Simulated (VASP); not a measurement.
# Dynamics of Ag2O at finite temperature, part 3 of 3

Aim: follow Ag2O in time and read averages from the run. The start is a cell from a database of measured crystal structures.

VASP 6.6.1; PBE with D3(BJ); plane waves and PAW (Ag, O).

So far. Step 2 (Relax the host): The run ended after 2 ionic steps, 0.015 eV below its first step, once forces and stress met EDIFFG = -0.02.

The database entry behind the starting cell is an old determination (1922), so it need not match the best structure at ambient conditions.

## 3. Molecular dynamics (continued)

Rows from the run:

```csv
time (fs),T (K),potential (meV/atom)
1.0,303,0.0
13.0,311,14.0
25.0,395,15.9
37.0,415,11.8
49.0,416,27.5
61.0,503,34.7
73.0,530,32.1
85.0,527,45.9
96.0,620,58.7
108.0,644,69.3
120.0,642,79.8
132.0,724,107.0
144.0,778,107.5
156.0,820,113.5
168.0,831,129.5
180.0,887,136.5
```

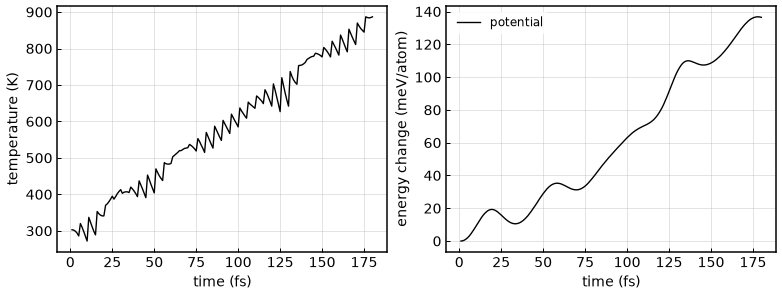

Temperature and energies against time.

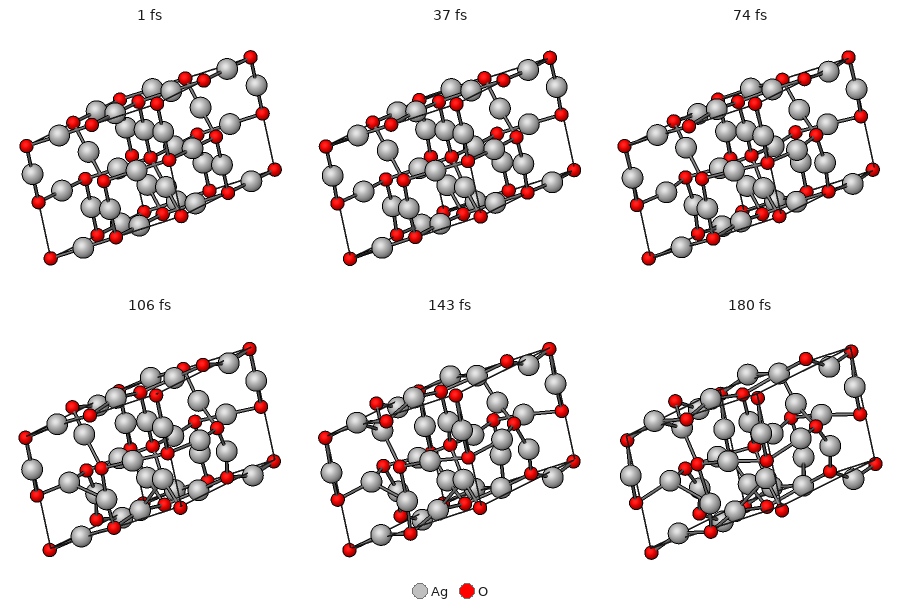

6 frames of the run.

Mean square displacement at the end: Ag 0.32 Å², O 0.31 Å².

Positions (Å) and forces (eV/Å) at 180.0 fs:

```xyz
24
Lattice="-4.757 4.757 4.757 4.757 -4.757 4.757 4.757 4.757 -4.757" Properties=species:S:1:pos:R:3:forces:R:3 pbc="T T T"
Ag    3.644    1.263    3.461   -1.220    0.961   -0.914
Ag   -0.762    5.718    3.531   -0.570    0.245    0.211
Ag    3.827   -3.427    3.966    0.402   -0.518   -0.303
Ag   -1.505    1.773    3.967    0.877   -1.995   -0.735
Ag    3.386    3.534    0.663   -0.393   -0.449    0.799
Ag    3.394    2.951    5.989   -0.521   -0.457    0.751
Ag   -1.294    3.352    5.929    1.377    2.235   -0.206
Ag    3.386   -0.576    5.729   -0.682   -0.909    1.136
Ag    1.247    3.691    3.849    0.071    0.040    0.112
Ag    5.666   -1.054    2.886    0.884   -0.871   -0.305
Ag    1.583   -1.091    3.236   -1.117    0.609    0.969
Ag    0.806    8.011   -0.733    0.351    0.626   -0.153
Ag    1.102    1.141    1.497   -0.340   -0.240   -0.058
Ag    0.926    0.748    5.908   -0.049    0.377   -0.028
Ag    1.262    5.538    1.329   -0.130    0.105   -0.389
Ag    6.634    1.743    1.003   -1.203   -0.702    0.105
O     2.200    2.541    2.447    1.461    0.158   -0.573
O    -2.542    6.555    2.616   -0.443   -0.013   -0.614
O     2.541    6.795    2.392    0.204   -1.133    0.709
O    -2.254    3.012    2.511   -0.616    1.013    0.195
O     4.476    4.606   -4.052    0.430    0.458   -1.055
O     4.604    4.674   -0.579    0.222    0.476    0.411
O     4.823   -0.002    4.481    1.370    0.250   -0.191
O     5.139    0.235    0.447   -0.350   -0.308    0.123
```

Numbers from this step:

- electronic cycles: 736
- electrons: 224
- mean temperature over the second half: 729.8 K
- mean potential energy over the second half: -3.806 eV/atom

The pair distribution g(r) has structure finer than the step of the table below, so its rows give means over 0.25 Å, whole bins alone (the curve runs from 0.0429 to 5.96 Å). Peaks (Å: height): Ag-Ag 3.471: 3.27, 4.757: 0.874; Ag-O 2.100: 9.23, 3.986: 2.11, 5.186: 1.60; O-O 4.157: 8.00.

Second half of the stage. The pair distribution g(r) by r; means over each step:

```csv
r (Å),Ag-Ag,Ag-O,O-O
1.50,0,0,0
1.75,0,0.0289,0
2.00,0,4.58,0
2.25,0,3.03,0
2.50,0.272,0.0754,0
2.75,0.479,0.0431,0
3.00,1.49,0.0688,0
3.25,2.66,0.431,0
3.50,2.58,0.811,0.0637
3.75,1.17,1.66,0.301
4.00,0.518,1.83,3.54
4.25,0.349,1.23,4.64
4.50,0.526,0.509,1.17
4.75,0.655,0.599,1.33
5.00,0.585,1.13,0.933
5.25,0.741,1.39,0.387
5.50,1.20,0.781,0.112
5.75,1.68,0.551,0.100
```

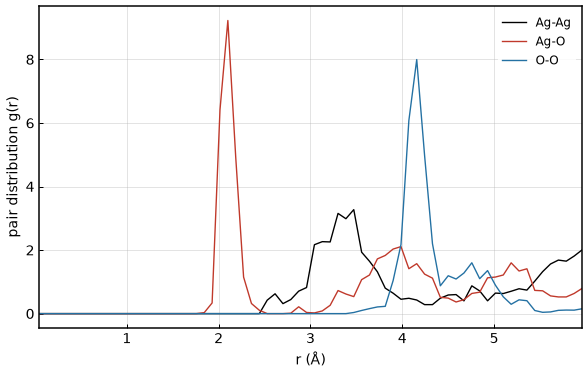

Pair distribution g(r), plotted against r.

From every step, with the plain mean of all displacements taken off; figures from the saved frames alone differ a little. Mean square displacement against time:

```csv
time (fs),Ag (Å²),O (Å²)
10,7.5e-4,0.00385
20,0.0033,0.0085
30,0.008,0.0072
40,0.0146,0.0087
50,0.0235,0.0164
60,0.0355,0.0234
70,0.0499,0.0259
80,0.0663,0.0318
90,0.0855,0.0423
100,0.108,0.0525
110,0.133,0.0635
120,0.158,0.0858
130,0.184,0.121
140,0.213,0.151
150,0.241,0.175
160,0.268,0.209
170,0.295,0.257
```

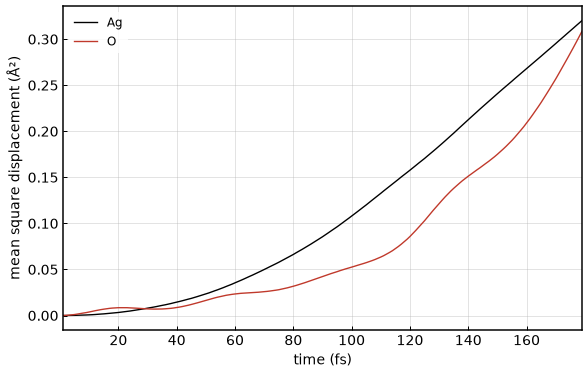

Mean square displacement against time.

## 4. Outcome

```yaml
stage_1_rescale_300_to_900_k: mean temperature over the second half 730 K
```

**Reading.** Over the second half of the last stage the temperature averages 730 K, against a target of 900 K at its end. The stage lasts 179 fs, and over its second half the mean square displacements average 0.20 Å² for Ag and 0.14 Å² for O. The run is short and the cell small, so averages carry sampling noise and a crystal can overheat past its melting point. Pair distances beyond half the cell's width count periodic images.

What the underlying runs cost (VASP, PBE+D3(BJ), Ag2O), all on 4 MPI ranks of Intel Xeon Platinum 8259CL at 2.50GHz (Skylake/Cascade Lake), shared host:

| run | atoms | k-mesh | cutoff | wall time |
| --- | --- | --- | --- | --- |
| cell relaxation | 6 | 4×4×4 | 520 eV | 18 s |
| dynamics of 180 steps | 24 | 2×2×2 | 340 eV | 40 min |

[Lines on the potential files, build, host, timing and source positions are cut from VASP's logs without a mark.]

[Logs are printed without paths, hosts, clocks, repeated set-up lines and the standing remarks that a program may print on its own settings, such as how far it seeks lower states.]

[Hosts, paths, dates, database ids (printed as entryN), source tags and the programs' standing remarks are cut or masked in the printed files.]

[Runs that stopped without an error message from VASP are left out.]
